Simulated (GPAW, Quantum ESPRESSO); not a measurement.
# Core-hole calculation of the C K edge in TaC (Fm-3m), part 3 of 4

Aim: the C K edge of TaC (Fm-3m) by two routes, a Lanczos recursion (XSpectra) and a sum over empty bands (GPAW), to see which features are robust.

Quantum ESPRESSO 7.5 and GPAW 26.7.0; core-hole supercells, plane-wave PAW PBE.

So far. Step 8 (Spectrum with XCH, C atom 2 (Quantum ESPRESSO)): The total-energy difference is 289.31 eV. One term is added: -6.71 eV, since the hole is spin-paired here and a spin-polarised one costs that much less in the free atom (computed apart). The photon energy is then 282.60 eV. The functional leaves an error of a few eV in such absolute values.

The database entry behind the starting cell differs from later determinations by our own check (0.1 to 0.3 % short, probably kX units), so it need not match the best structure at ambient conditions.

### Step 9. Another broadening

Level of this step: X-ray absorption near-edge structure, plane-wave PAW PBE, one-electron final states by a Lanczos continued fraction (Quantum ESPRESSO).

The final state's lifetime shortens with energy, so measured features broaden above the edge; the saved Lanczos coefficients are redrawn with a width that grows.

xspectra_plot.in

```
&input_xspectra
   calculation='xanes_dipole', edge='K'
   prefix='x', outdir='tmp', xiabs=2, xe0=20.2423
   xonly_plot=.true., x_save_file='xanes.sav'
   xniter=3000, xcheck_conv=20, xerror=0.005
   xcoordcrys=.false., xepsilon(1)=1, xepsilon(2)=0, xepsilon(3)=0
/
&plot
   xnepoint=413, xemin=-10, xemax=45, terminator=.true., cut_occ_states=.true.
   gamma_mode='variable', gamma_energy(1)=4, gamma_energy(2)=25, gamma_value(1)=0.3, gamma_value(2)=2.5
/
&pseudos
   filecore='../C.wfc'
/
&cut_occ
   cut_desmooth=0.1, cut_stepl=0.05, cut_stepu=0.05, cut_ierror=1e-5
/
6 7 7 0 0 0
```

Launch:

```sh
$ OMP_NUM_THREADS=1 xspectra.x -in xspectra_plot.in > xspectra_plot.out
```

Numbers of over 12 decimals in the logs are rounded to 6 here.

What it wrote:

```text
     [... banner and references ...]
Reading input_file
     -------------------------------------------------------------------------

     calculation: xanes_dipole

     xonly_plot: TRUE
        => only the spectrum plot

     main plot parameters:
        cut_occ_states: TRUE
        gamma_mode:  variable
        -> first, constant up to point ( 4.00, 0.30) [eV]
        -> then, linear up to point (25.00, 2.50) [eV]
        -> finally, constant up to xemax
        xemin [eV]: -10.00
        xemax [eV]:  45.00
        xnepoint:  413
[...]
xemin [eV]: -10.00
        xemax [eV]:  45.00
        xnepoint:  413
        energy-dependent broadening parameter:
         -> first, constant up to point ( 4.00, 0.30) [eV]
         -> then, linear up to point (25.00, 2.50) [eV]
         -> finally, constant up to xemax
        Core level energy [eV]:  -284.2
         (from electron binding energy of neutral atoms in X-ray data booklet)

     Cross-section successfully written in xanes.dat

     -------------------------------------------------------------------------
                                END JOB XSpectra
     -------------------------------------------------------------------------
[key lines of the parts left out:]
Fermi level [eV]:  20.5857
```

Elapsed: 8.1 s, on 1 MPI rank of Arm Neoverse V1, shared host; peak memory 0.05 GiB.

With a Lorentzian half width 0.3 eV up to 4 eV, rising linearly to 2.5 eV at 25 eV, the maxima are 2.9 eV (1.70) and 9.0 eV (1.69).

### Step 10. Ground state of the crystal (GPAW)

The second program starts from its own ground state, on the same cell and functional.

scf.py

```python
import numpy as np
from ase import Atoms
from ase.parallel import parprint, paropen
from gpaw import GPAW, PW, FermiDirac, Mixer, MixerDif, setup_paths
from gpaw.test import gen
setup_paths.insert(0, '.')
gen('C', name='nch1s', xcname='PBE', corehole=(1, 0, 0), write_xml=True)
from gpaw.mpi import world
world.barrier()

atoms = Atoms('TaC',
    cell=[[0, 2.223, 2.223],
     [2.223, 0, 2.223],
     [2.223, 2.223, 0]],
    scaled_positions=[[0, 0, 0],
     [0.5, 0.5, 0.5]],
    pbc=True)
atoms.calc = calc = GPAW(legacy_gpaw=True, mode=PW(500, force_complex_dtype=True), xc='PBE', setups={1: 'nch1s'},
    kpts={'size': (10, 10, 10), 'gamma': True}, occupations=FermiDirac(0.05),
    charge=0, mixer=Mixer(0.1, 5, 50), maxiter=150,
    convergence={'density': 0.0001, 'eigenstates': 1e-6}, txt='scf.txt')
energy = atoms.get_potential_energy() + calc.get_reference_energy()
ef = calc.get_fermi_level()
out = dict(energy=energy, fermi=ef, forces=atoms.get_forces().tolist())
parprint(f'all-electron energy {energy:.4f} eV, Fermi level {ef:.4f} eV')
ev = np.array([[calc.get_eigenvalues(k, s) for k in range(len(calc.get_ibz_k_points()))] for s in range(calc.get_number_of_spins())])
out['homo'], out['lumo'], out['counts'] = ev[ev < ef].max(), ev[ev > ef].min(), sorted(set((ev < ef).sum((0, 2)).tolist()))
out['filled'] = (ev[:, 0] < ef).sum(1).tolist()
import json
with paropen('out.json', 'w') as f:
    json.dump(out, f)
```

Launch:

```sh
$ OMP_NUM_THREADS=1 mpirun -n 4 gpaw python scf.py
```

What it wrote:

```text
Input parameters:
  convergence: {density: 0.0001,
                eigenstates: 1e-06}
  kpts: {gamma: True,
         size: (10, 10, 10)}
  maxiter: 150
  mixer: {backend: pulay,
          beta: 0.1,
          method: separate,
          nmaxold: 5,
          weight: 50}
  mode: {ecut: 500.0,
         force_complex_dtype: True,
         name: pw}
  occupations: {fixmagmom: False,
                name: fermi-dirac,
[...]
2s(2) :    -0.505334     1.046026
*s    :     0.494666
2p(2) :    -0.194204     0.955972
*p    :     0.805796
*d    :     0.000000
--------------------------------

Diagonalizing with gridspacing h=0.050

state   all-electron     PAW
-------------------------------
2s:      -0.505334    -0.505970
2p:      -0.194204    -0.194948
*d:                    0.044948
*f:                    0.074429
-------------------------------
all-electron energy -425220.3419 eV, Fermi level 14.1926 eV
[key lines of the parts left out:]
Converged after 11 iterations.
Dipole moment: (-0.000000, -0.000000, -0.000000) |e|*Ang
Free energy:    -20.273510
Fermi level: 14.19260
```

The mesh shows no gap, so the system is treated as a metal and the core electron is put at the Fermi level (neutral cell).

### Step 11. Spectrum without a core hole, C atom 2 (GPAW)

Without a hole the spectrum is the empty density of states of the right symmetry on the absorber, weighted by matrix elements. It needs only the small cell and serves as the baseline. The data set with a hole of occupation 0 only carries the core orbital.

xas.py

```python
import numpy as np
from ase import Atoms
from ase.parallel import parprint, paropen
from gpaw import GPAW, PW, FermiDirac, Mixer, MixerDif, setup_paths
from gpaw.test import gen
setup_paths.insert(0, '.')
gen('C', name='nch1s', xcname='PBE', corehole=(1, 0, 0), write_xml=True)
from gpaw.mpi import world
world.barrier()

atoms = Atoms('TaC',
    cell=[[0, 2.223, 2.223],
     [2.223, 0, 2.223],
     [2.223, 2.223, 0]],
    scaled_positions=[[0, 0, 0],
     [0.5, 0.5, 0.5]],
    pbc=True)
atoms.calc = calc = GPAW(legacy_gpaw=True, mode=PW(500, force_complex_dtype=True), xc='PBE', setups={1: 'nch1s'},
    kpts={'size': (13, 13, 13), 'gamma': True}, occupations=FermiDirac(0.1),
    charge=0, mixer=Mixer(0.1, 5, 50), maxiter=150,
    convergence={'density': 0.0001, 'eigenstates': 1e-6}, txt='scf.txt')
energy = atoms.get_potential_energy() + calc.get_reference_energy()
ef = calc.get_fermi_level()
out = dict(energy=energy, fermi=ef, forces=atoms.get_forces().tolist())
parprint(f'all-electron energy {energy:.4f} eV, Fermi level {ef:.4f} eV')
ev = np.array([[calc.get_eigenvalues(k, s) for k in range(len(calc.get_ibz_k_points()))] for s in range(calc.get_number_of_spins())])
out['homo'], out['lumo'], out['counts'] = ev[ev < ef].max(), ev[ev > ef].min(), sorted(set((ev < ef).sum((0, 2)).tolist()))
out['filled'] = (ev[:, 0] < ef).sum(1).tolist()

from ase.units import Ha
from gpaw.xas import dipole_matrix_elements
nb = int(calc.get_number_of_electrons() / 2) + 21
top = nb
nscf = calc.fixed_density(kpts={'size': (11, 11, 11), 'gamma': True},
    convergence={'eigenstates': 1.0}, txt='nscf.txt')
nscf.diagonalize_full_hamiltonian(nbands=nb)
cell = atoms.cell.array
ops = [cell.T @ U.T @ np.linalg.inv(cell.T) for U in nscf.wfs.kd.symmetry.op_scc]
E = np.arange(-25, 34, 0.1)
fwhm = np.interp(E, [4, 25], [0.9, 3.5])
Y, X, zero, highest = 0, 0, 1e9, 1e9
for spin in range(nscf.get_number_of_spins()):
    wfs = nscf.wfs
    mine = wfs.bd.get_slice()  # this rank's bands
    A = dipole_matrix_elements(wfs.setups[1])
    eps = np.zeros((wfs.kd.nibzkpts, nb))
    d = np.zeros((3, A.shape[1], wfs.kd.nibzkpts, nb), complex)
    for kpt in wfs.kpt_u:
        if kpt.s == spin and 1 in kpt.P_ani:
            eps[kpt.k, mine] = kpt.eps_n * Ha
            d[:, :, kpt.k, mine] = (kpt.weight * wfs.nspins / 2) ** 0.5 * np.inner(A, kpt.P_ani[1])
    world.sum(eps)
    world.sum(d)
    T = np.einsum('amkn,bmkn->abkn', d, d.conj()).real
    T = sum(np.einsum('ai,ijkn,bj->abkn', R, T, R) for R in ops) / len(ops)
    empty = eps > ef
    zero, highest = min(zero, eps[empty].min()), min(highest, eps[:, top - 1].min())
    lines = [(eps, T, empty)] if spin == 0 else lines + [(eps, T, empty)]
for eps, T, empty in lines:
    f = np.einsum('aakn->akn', T).reshape(3, -1)
    x = eps.ravel() - zero
    w = np.interp(x, E, fwhm) / 2.35482
    g = np.exp(-0.5 * ((E[:, None] - x) / w) ** 2) / (w * (2 * np.pi) ** 0.5)
    Y = Y + (f * empty.ravel()) @ g.T
    X = X + (f * ~empty.ravel()) @ g.T
out.update(E=E.round(2).tolist(), xas=Y.tolist(), xes=X.tolist(), zero=zero, valid=highest - zero, nk=len(eps), nb=nb)
for i in range(0, len(E), 10):
    parprint(f'{E[i]:7.2f}', *(f'{v:10.3e}' for v in Y[:, i]))
import json
with paropen('out.json', 'w') as f:
    json.dump(out, f)
```

Launch:

```sh
$ OMP_NUM_THREADS=1 mpirun -n 4 gpaw python xas.py
```

What it wrote:

```text
Input parameters:
  convergence: {density: 0.0001,
                eigenstates: 1e-06}
  kpts: {gamma: True,
         size: (13, 13, 13)}
  maxiter: 150
  mixer: {backend: pulay,
          beta: 0.1,
          method: separate,
          nmaxold: 5,
          weight: 50}
  mode: {ecut: 500.0,
         force_complex_dtype: True,
         name: pw}
  occupations: {fixmagmom: False,
                name: fermi-dirac,
[...]
*p    :     0.805796
*d    :     0.000000
--------------------------------

Diagonalizing with gridspacing h=0.050

state   all-electron     PAW
-------------------------------
2s:      -0.505334    -0.505970
2p:      -0.194204    -0.194948
*d:                    0.044948
*f:                    0.074429
-------------------------------
all-electron energy -425220.3358 eV, Fermi level 14.2552 eV
[...]
32.00  2.892e-04  2.892e-04  2.892e-04
  33.00  2.142e-04  2.142e-04  2.142e-04
[key lines of the parts left out:]
Converged after 11 iterations.
Dipole moment: (-0.000000, -0.000000, -0.000000) |e|*Ang
Free energy:    -20.274657
Fermi level: 14.25519
```

The C K spectrum, C atom 2, no core hole (energy from the lowest empty level; intensity scaled to a mean of 1 over the first 20 eV):

```csv
E (eV),intensity
-2.0,0.00
-0.5,0.09
1.0,0.75
2.5,1.02
4.0,1.31
5.5,0.53
7.0,0.78
8.5,1.14
10.0,1.67
11.5,1.62
13.0,1.88
14.5,1.02
16.0,0.65
17.5,0.50
19.0,0.26
20.5,0.30
22.0,0.30
23.5,0.31
25.0,0.41
26.5,0.50
28.0,0.72
29.5,1.12
31.0,1.21
```

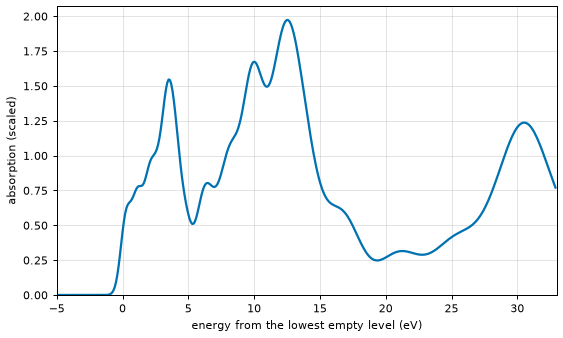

The C K edge, C atom 2, no core hole: main maxima at 3.5, 10.0 and 12.5 eV.

Main maxima below 24 eV (height): 3.5 eV (1.55), 10.0 eV (1.67) and 12.5 eV (1.97). 

The same matrix elements for filled bands give the C K emission of C atom 2 (ground-state approximation; energy from the lowest empty level, largest value 1):

```csv
E (eV),emission
-24.0,0.00
-22.5,0.00
-21.0,0.00
-19.5,0.00
-18.0,0.00
-16.5,0.00
-15.0,0.00
-13.5,0.00
-12.0,0.01
-10.5,0.00
-9.0,0.01
-7.5,0.15
-6.0,0.28
-4.5,0.82
-3.0,0.22
-1.5,0.16
0.0,0.05
1.5,0.00
3.0,0.00
```

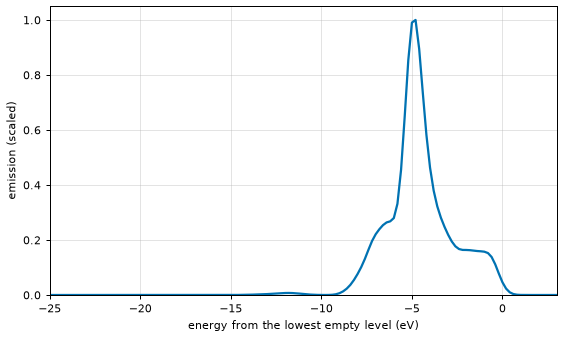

X-ray emission from the filled bands.

Emission maxima: -4.8 eV (1.00).

### Step 12. Supercell without a hole, the energy reference (GPAW)

Total energies of two programs can't be mixed, so the cell and mesh of GPAW's hole run get a reference energy of their own.

Edit scf.py of step 10 so:

```diff
@@ -10,11 +10,21 @@
 
-atoms = Atoms('TaC',
-    cell=[[0, 2.223, 2.223],
-     [2.223, 0, 2.223],
-     [2.223, 2.223, 0]],
+atoms = Atoms('Ta6C6',
+    cell=[[2.223, 4.446, 2.223],
+     [4.446, -2.223, -2.223],
+     [-2.223, 4.446, -2.223]],
     scaled_positions=[[0, 0, 0],
-     [0.5, 0.5, 0.5]],
+     [0.5, 0.33333333, 0.16666667],
+     [0, 0.66666667, 0.33333333],
+     [0, 0.33333333, 0.66666667],
+     [0.5, 0.66666667, 0.83333333],
+     [0.5, 0, 0.5],
+     [0.75, 0, 0.75],
+     [0.25, 0.33333333, 0.91666667],
+     [0.75, 0.66666667, 0.08333333],
+     [0.75, 0.33333333, 0.41666667],
+     [0.25, 0.66666667, 0.58333333],
+     [0.25, 0, 0.25]],
     pbc=True)
-atoms.calc = calc = GPAW(legacy_gpaw=True, mode=PW(500, force_complex_dtype=True), xc='PBE', setups={1: 'nch1s'},
-    kpts={'size': (10, 10, 10), 'gamma': True}, occupations=FermiDirac(0.05),
+atoms.calc = calc = GPAW(legacy_gpaw=True, mode=PW(500, force_complex_dtype=True), xc='PBE', setups={6: 'nch1s'},
+    kpts={'size': (4, 5, 5), 'gamma': True}, occupations=FermiDirac(0.1),
     charge=0, mixer=Mixer(0.1, 5, 50), maxiter=150,
```

Launch:

```sh
$ OMP_NUM_THREADS=1 mpirun -n 4 gpaw python scf.py
```

What it wrote:

```text
Input parameters:
  convergence: {density: 0.0001,
                eigenstates: 1e-06}
  kpts: {gamma: True,
         size: (4, 5, 5)}
  maxiter: 150
  mixer: {backend: pulay,
          beta: 0.1,
          method: separate,
          nmaxold: 5,
          weight: 50}
  mode: {ecut: 500.0,
         force_complex_dtype: True,
         name: pw}
  occupations: {fixmagmom: False,
                name: fermi-dirac,
[...]
2s(2) :    -0.505334     1.046026
*s    :     0.494666
2p(2) :    -0.194204     0.955972
*p    :     0.805796
*d    :     0.000000
--------------------------------

Diagonalizing with gridspacing h=0.050

state   all-electron     PAW
-------------------------------
2s:      -0.505334    -0.505970
2p:      -0.194204    -0.194948
*d:                    0.044948
*f:                    0.074429
-------------------------------
all-electron energy -2551322.0029 eV, Fermi level 14.2575 eV
[key lines of the parts left out:]
Converged after 18 iterations.
Dipole moment: (-0.000000, 0.000000, -0.000000) |e|*Ang
Free energy:   -121.641228
Fermi level: 14.25747
```

Reference energy: -2551322.003 eV with the cores included.

[end of part 3 of 4]

[Banner, clock and machine lines of the logs are left out without a mark of their own.]

[Logs are printed without paths, hosts, clocks, repeated set-up lines and the standing remarks that a program may print on its own settings, such as how far it seeks lower states.]

[Hosts, paths, dates, database ids (printed as entryN), source tags and the programs' standing remarks are cut or masked in the printed files.]

[Lists of maxima count a maximum above −3 eV only where it reaches 4 % of the highest in the window and stands out from its surroundings by 2 % of it (1.5 % where it reaches 55 %); shoulders and weaker maxima are passed over, and of the rest the first, up to two pre-edge ones and the few strongest are named.]
